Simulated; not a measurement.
## Hf3N2: single-point calculation

Hf3N2 (R3m, 5 atoms in the cell), computed with DFT, PBEsol, plane waves, PAW, PAW set soft_1, no spin polarisation.

The structure derives from a Materials Project entry. Figures and captions count atoms from 1; the log counts them from 0 in places.

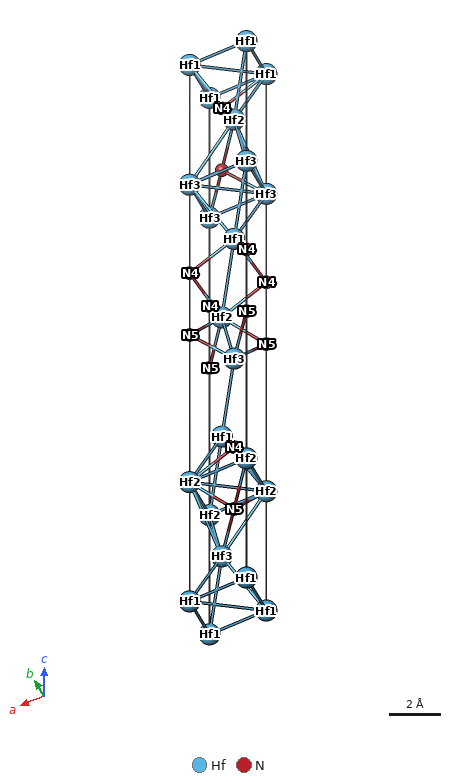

The input geometry (ball-and-stick view of the cell 3 times as large as that of the calculation, set on its symmetry axes, seen at an oblique angle; atoms are numbered from 1 in the order of the input).

## Input
```yaml
crystal:
  lattice:
    - [1.5822243795, 0.9134976715, 7.8605326863]
    - [-1.5822243795, 0.9134976715, 7.8605326863]
    - [0.0, -1.8269953429, 7.8605326863]
  atoms:
    - { symbol: Hf, position: [0.9993116618, 0.9993116618, 0.9993116618] }
    - { symbol: Hf, position: [0.7770078125, 0.7770078125, 0.7770078125] }
    - { symbol: Hf, position: [0.2225370448, 0.2225370448, 0.2225370448] }
    - { symbol: "N", position: [0.3873800824, 0.3873800824, 0.3873800824] }
    - { symbol: "N", position: [0.5026633984, 0.5026633984, 0.5026633984] }
basis:
  ecutwfc: 520.0
kpoints:
  mp_grid: { grid: [15, 15, 15] }
hamiltonian:
  xc: pbesol
  pseudopotentials: { kind: paw, paw: { folder: soft_1 } }
scf:
  occupations: { method: gaussian, width: 0.1 }
  mixing: { algorithm: anderson, beta: 0.7 }
output:
  forces: true
  eigenvalues: true
  stress: true
```

Machine: 4 threads of AMD EPYC (Zen 5), 32 GiB of memory available, shared host.

Launched with:
```bash
dft run input.yaml --threads 4 --pin off --max-ram 8192MiB --backend cpu --events-out ev --progress --plain --runs-dir out
```

## Log
```
Warning: [file] the record states the generating functional pbe (its physics header spells it `PBE`), which answers neither for hamiltonian.xc's functional nor for the pbesol family's — results may be inconsistent (PPs are generated against a specific XC)
Warning: [file] the record states the generating functional pbe (its physics header spells it `PBE`), which answers neither for hamiltonian.xc's functional nor for the pbesol family's — results may be inconsistent (PPs are generated against a specific XC)
basis.fft_grid_basis auto: the FFT boxes are laid along the combinations [[1, 0, -1], [0, 1, -1], [0, 0, 1]] of the cell's own vectors, 3.164, 3.164 and 8.070 Å long. The dense box has 24×24×64 points. Along the cell's own vectors, as sized, it would have 64×64×64, 7.11 times as many. Of the 6 symmetry operations that the crystal satisfies within crystal.symmetry.tolerance (time reversal apart; of a slab, those that keep its plane) the dense box along the cell's own vectors carries 6, and the one as laid loses 4 of those. basis.fft_grid_basis: typed keeps the cell's own vectors: state it where this run's energies or levels are differenced outside the engine with another run's, or held beside a run that keeps those vectors.
Engine: dft, x86_64-unknown-linux-gnu
Pseudopotentials: kind: paw
Pseudopotential: Hf, paw, valence charge 26, recommended cutoff 420 eV (normal), [file]
Pseudopotential: N, paw, valence charge 5, recommended cutoff 420 eV (normal), [file]
Functional definition: PBEsol
  exchange = pbesol_x
  correlation = pbesol_c
Crystal: 5 atoms, lattice volume = 68.168 Å³
Basis set: ecut = 520 eV, 1805 PW (Γ), FFT grids on a1−a3, a2−a3, a3, exchange–correlation on 48×48×128 points (8 copies of the dense FFT grid, shifted against one another)
Bands: 53, of which v1, the nominal top of the filled ones, is band 44 counted from 1 (43 counted from 0)
Symmetry: 6 space group operations
Space group: R3m (ITA 160), of the structure as read, at distance tolerance 4.1e-5 Å
k-points: 344 of 3375 (time reversal used)
Non-local potential: Hf, projectors of the file, l = 0: 3, l = 1: 2, l = 2: 2, l = 3: 3
Non-local potential: N, projectors of the file, l = 0: 2, l = 1: 2, l = 2: 1
PAW form: soft (Blöchl's): semilocal exchange-correlation on the pseudo side does not see the compensation charge
PAW frozen core: Hf, regenerated for the run's functional, and the local potential with it (the file was generated under x = pbe(κ = 0.804, μ = 0.2195149727645171), c = pbe(β = 0.06672455060314922))
PAW frozen core: N, regenerated for the run's functional, and the local potential with it (the file was generated under x = pbe(κ = 0.804, μ = 0.2195149727645171), c = pbe(β = 0.06672455060314922))
PAW one-centre angular grid: Hf, 590 points (default); XC on 64 Gauss nodes
PAW one-centre angular grid: N, 110 points (default); XC on 64 Gauss nodes
Initial density: superposition of atomic densities (chi_scale 0.1, normalization cell, long waves kept (reshape's long-wave potential 0.93 eV rms))
Initial wavefunctions: pseudopotential atomic-orbital guess
Functional: x = pbesol(κ = 0.804, μ = 0.12345679012345678), c = pbesol(β = 0.046)
SCF iter   1: F=—  HF=-47565.667123 eV  |F-HF|=—  |Δ(HF+E_count)|=         —  Δρ=8.61e-2  dr2=4.21e1  ethr=3.10e-3  ⟨swp⟩=5.5  Hψ=55944  notcnv=0  defer=143
preconditioner: auto → Kerker (q_TF=auto, 2.847 Å⁻¹)  [metal: Δε(μ)=0.005 eV  Ē_g=17.507 eV  σ=0.100 eV  W_gap=0.03  n_scr=30 (ndim 8)  ℏωp=40.7 eV  f_vac=0.000  D(μ)=1.37/eV (n_scr^D=4)]
SCF iter   2: F=—  HF=-47562.439655 eV  |F-HF|=—  |Δ(HF+E_count)|=    3.23e0  Δρ=4.40e-2  dr2=1.34e1  ethr=3.10e-3  ⟨swp⟩=3.0  Hψ=29845  notcnv=0  defer=1264  κ⁻¹=1.0e0(r=1)
SCF iter   3: F=—  HF=-47561.186056 eV  |F-HF|=—  |Δ(HF+E_count)|=    1.25e0  Δρ=2.65e-2  dr2=8.68e-1  ethr=3.10e-3  ⟨swp⟩=3.2  Hψ=36298  notcnv=0  defer=1114  κ⁻¹=2.2e-2(r=2)
SCF iter   4: F=—  HF=-47560.897633 eV  |F-HF|=—  |Δ(HF+E_count)|=   2.88e-1  Δρ=1.69e-2  dr2=4.30e-1  ethr=9.86e-4  ⟨swp⟩=3.4  Hψ=38529  notcnv=0  defer=1048  κ⁻¹=1.7e-3(r=3)
SCF iter   5: F=—  HF=-47560.798509 eV  |F-HF|=—  |Δ(HF+E_count)|=   9.91e-2  Δρ=6.40e-3  dr2=6.70e-2  ethr=4.89e-4  ⟨swp⟩=2.9  Hψ=32123  notcnv=0  defer=1044  κ⁻¹=1.2e-3(r=4)
SCF iter   6: F=—  HF=-47560.786925 eV  |F-HF|=—  |Δ(HF+E_count)|=   1.16e-2  Δρ=3.84e-3  dr2=1.15e-2  ethr=7.62e-5  ⟨swp⟩=2.0  Hψ=34422  notcnv=0  defer=1047  κ⁻¹=1.4e-5(r=5)
SCF iter   7: F=—  HF=-47560.776293 eV  |F-HF|=—  |Δ(HF+E_count)|=   1.06e-2  Δρ=3.01e-3  dr2=4.52e-3  ethr=1.30e-5  ⟨swp⟩=2.1  Hψ=36350  notcnv=0  defer=1037  κ⁻¹=6.7e-6(r=6)
SCF iter   8: F=—  HF=-47560.777052 eV  |F-HF|=—  |Δ(HF+E_count)|=   7.59e-4  Δρ=2.76e-3  dr2=1.17e-2  ethr=5.14e-6  ⟨swp⟩=2.0  Hψ=20285  notcnv=0  defer=1037  κ⁻¹=2.8e-6(r=7)
SCF iter   9: F=—  HF=-47560.772168 eV  |F-HF|=—  |Δ(HF+E_count)|=   4.88e-3  Δρ=8.08e-4  dr2=5.13e-4  ethr=5.14e-6  ⟨swp⟩=2.0  Hψ=32419  notcnv=0  defer=1034  κ⁻¹=4.6e-6(r=7)
SCF iter  10: F=—  HF=-47560.771724 eV  |F-HF|=—  |Δ(HF+E_count)|=   4.43e-4  Δρ=2.91e-4  dr2=1.40e-4  ethr=5.83e-7  ⟨swp⟩=2.0  Hψ=31679  notcnv=0  defer=1034  κ⁻¹=7.4e-6(r=7)
SCF iter  11: F=—  HF=-47560.771785 eV  |F-HF|=—  |Δ(HF+E_count)|=   6.10e-5  Δρ=4.82e-4  dr2=2.13e-4  ethr=1.59e-7  ⟨swp⟩=2.0  Hψ=32441  notcnv=0  defer=1034  κ⁻¹=1.0e-5(r=7)
SCF iter  12: F=—  HF=-47560.771666 eV  |F-HF|=—  |Δ(HF+E_count)|=   1.19e-4  Δρ=2.01e-4  dr2=3.95e-5  ethr=1.59e-7  ⟨swp⟩=2.0  Hψ=31362  notcnv=0  defer=1034  κ⁻¹=1.6e-5(r=7)
SCF iter  13: F=—  HF=-47560.771648 eV  |F-HF|=—  |Δ(HF+E_count)|=   1.81e-5  Δρ=1.26e-5  dr2=1.33e-7  ethr=4.49e-8  ⟨swp⟩=2.0  Hψ=33191  notcnv=0  defer=1029  κ⁻¹=3.1e-6(r=7)
SCF iter  14: F=—  HF=-47560.771648 eV  |F-HF|=—  |Δ(HF+E_count)|=   7.44e-9  Δρ=1.21e-5  dr2=1.08e-7  ethr=1.14e-10  ⟨swp⟩=12.1  Hψ=96618  notcnv=0  κ⁻¹=2.2e-6(r=7)
SCF iter  15: F=-47560.771648 eV  HF=-47560.771648 eV  |F-HF|=2.39e-8  |Δ(HF+E_count)|=   4.72e-8  Δρ=4.19e-6  dr2=1.27e-8  ethr=1.14e-10  ⟨swp⟩=4.1  Hψ=65435  notcnv=0
SCF 1 converged in 15 iterations: F = -47560.771648 eV  dr2 = 1.27e-8
  greatest PAW one-centre occupation: 0.998 electrons in one spin orbital (limit 2), on the Hf atom at site 2 (counted from 0), in its partial waves of l = 0
```

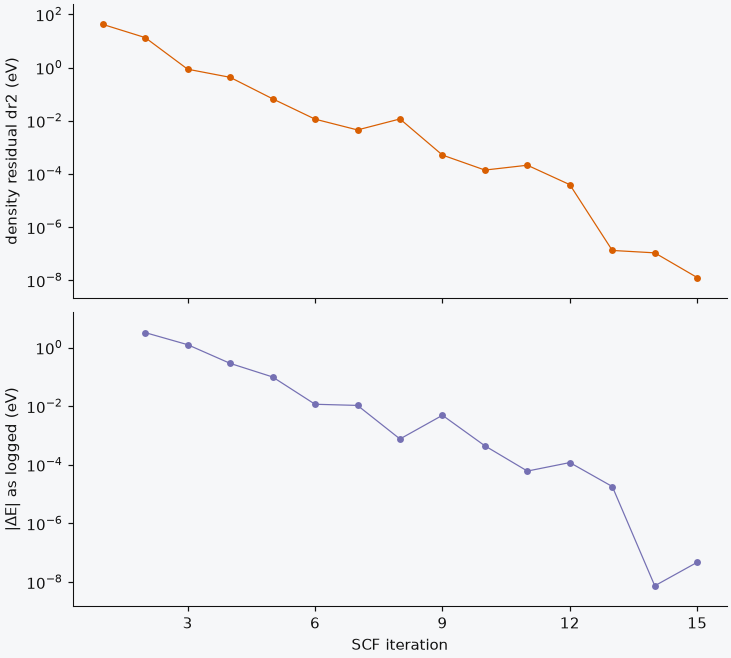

Convergence of the self-consistent field: density residual dr2 and size of the energy change against the SCF iteration. The residual comes down, with one marked jump up, by a factor of about 2.5, at step 8.

```
SCF converged after 15 iterations
Stability not checked: this state was not tested for a lower state beside it, because the mixer in use, unlike msr1, does not test its closes by its own steps (another_mixer; see scf.mixing.algorithm and scf.lower_state_search)
Free energy (F): -47560.771648 eV
Harris-Foulkes:  -47560.771648 eV  (|F-HF|=2.39e-8)
Internal energy: -47560.756345 eV  (E = F + TS)
E sigma→0 (E₀):  -47560.763997 eV
Entropy (-TS):   -0.015303 eV (-3.061 meV/atom)
Fermi energy:    20.244953 eV
--- Per-component energies (eV) ---
  E_band       = 233.873333
  E_kinetic    = 1486.314103
  E_local      = -18343.879852  (includes V_loc(G=0)·N_el)
  E_nonlocal   = 272.323224
  E_hartree    = 8984.838657
  E_xc         = -914.026282
  E_vxc        = -917.336354  (∫ρ·V_xc dr)
  E_paw        = -22978.673311  (= ΣΔE_a)
  E_vpaw       = -233.226012  (= ΣTr[D̂ρ^β])
  E_aug_tail   = 0.000169  (compensation charges beyond the density's cutoff)
  E_ewald      = -16071.462418
  E_core_change = 3.809366  (= ΣΔE_core)
  E_smearing   = -0.015303  (= −TS)
  E_closure    = 0.000000  (closes the sum)
  Σ components = -47560.771648   (vs F -47560.771648, Δ=0.00e0)
--- Forces (eV/Å), atoms counted from 1 ---
  atom   1  Hf    -0.00000000    -0.00000000    -0.00049425
  atom   2  Hf     0.00000000     0.00000000     0.00049958
  atom   3  Hf    -0.00000000     0.00000000     0.00085234
  atom   4  N      0.00000000    -0.00000000    -0.00068040
  atom   5  N      0.00000000    -0.00000000    -0.00013760
  max |Σ_I F_I| component: 3.97e-5 eV/Å
--- Stress (GPa, compression-positive) ---
        0.005925       0.000000       0.000000
        0.000000       0.005925       0.000000
        0.000000       0.000000       0.011183
  P = ⅓ Tr σ = 0.0077 GPa (0.077 kbar)
--- Band table (eV; the first three rows and the last of 344) ---
  k-point 0: bands = ["-41.9530", "-41.4636", "-41.4341", "-11.0017", "-10.4609", "-10.3603", "-10.3603", "-9.9290", "-9.8627", "-9.8627", "-9.8085", "-9.8085", "3.7842", "5.2432", "8.1156", "8.1200", "8.1200", "8.1451", "8.1685", "8.1685", "8.2131", "8.5974", "8.6208", "8.6272", "8.6272", "8.6326", "8.6326", "8.6505", "8.6644", "8.6698", "8.6698", "8.6859", "8.6859", "8.6953", "8.7161", "12.3256", "15.1490", "15.6011", "15.6011", "16.1201", "16.1201", "17.1471", "20.5231", "21.3351", "21.3351", "21.5538", "22.2819", "22.2819", "22.6959", "22.8611", "22.8611", "23.0834", "24.4062"]
  k-point 1: bands = ["-41.9510", "-41.4615", "-41.4325", "-10.9931", "-10.4753", "-10.3705", "-10.3681", "-9.9402", "-9.8839", "-9.8708", "-9.8415", "-9.8142", "3.8485", "5.2430", "8.1185", "8.1213", "8.1220", "8.1475", "8.1669", "8.1680", "8.2097", "8.6003", "8.6226", "8.6269", "8.6286", "8.6332", "8.6342", "8.6520", "8.6656", "8.6686", "8.6691", "8.6849", "8.6855", "8.6924", "8.7131", "12.4437", "15.1667", "15.3307", "15.6393", "16.0500", "16.0856", "17.3277", "20.5200", "20.9249", "21.3268", "21.4492", "22.0505", "22.1214", "22.9150", "23.1293", "23.2265", "23.3477", "24.3630"]
  k-point 2: bands = ["-41.9453", "-41.4554", "-41.4278", "-10.9685", "-10.5499", "-10.3900", "-10.3650", "-10.0018", "-9.9344", "-9.9114", "-9.8933", "-9.8303", "4.0269", "5.2391", "8.1246", "8.1266", "8.1276", "8.1543", "8.1635", "8.1665", "8.2004", "8.6078", "8.6253", "8.6291", "8.6327", "8.6353", "8.6386", "8.6551", "8.6631", "8.6670", "8.6714", "8.6814", "8.6832", "8.6875", "8.7050", "12.7697", "14.7771", "15.2114", "15.7407", "15.8888", "15.9848", "17.5919", "19.9510", "20.6179", "21.2484", "21.7450", "21.7688", "22.1035", "22.6975", "23.6606", "23.8589", "23.9267", "24.3174"]
  k-point 343: bands = ["-41.9510", "-41.4624", "-41.4316", "-11.0478", "-10.4019", "-10.3683", "-10.2539", "-10.0789", "-9.8845", "-9.8688", "-9.8396", "-9.8160", "3.9244", "5.1428", "8.1207", "8.1215", "8.1219", "8.1447", "8.1669", "8.1680", "8.2097", "8.6027", "8.6231", "8.6264", "8.6281", "8.6282", "8.6347", "8.6350", "8.6666", "8.6676", "8.6837", "8.6868", "8.6889", "8.6925", "8.7130", "12.7025", "14.5135", "15.3992", "15.6121", "16.0904", "16.1158", "18.3690", "19.3692", "20.6509", "21.3408", "21.8947", "22.2089", "22.4219", "22.6892", "22.8904", "23.3733", "23.5826", "23.9015"]
```

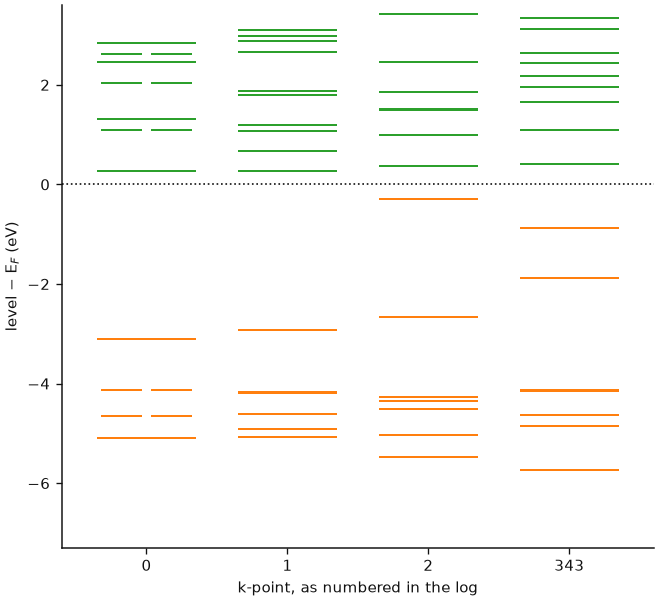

Kohn–Sham levels near the Fermi level (dotted) at the few k-points that the log prints; levels within 0.02 eV of each other stand side by side. The system is metallic on the full mesh.

## Key numbers

```csv
quantity,value
outcome,converged
space group (tolerance 0.01 Å),R3m (160)
electrons treated,88
free energy,−47560.7716 eV
Fermi energy,20.245 eV
gap on the k-point mesh,none (metallic)
pressure,0.01 GPa
largest force (length of the vector),0.001 eV/Å
wall time,19 s (CPU time 73 s)
peak memory,1.3 GiB
```

## Notes

Settings chosen away from the usual ones: scf.mixing.algorithm set to anderson; scf.mixing.beta set to 0.7. The program warns: the PAW datasets were made with another functional. Spin–orbit coupling is left out, which matters for Hf.
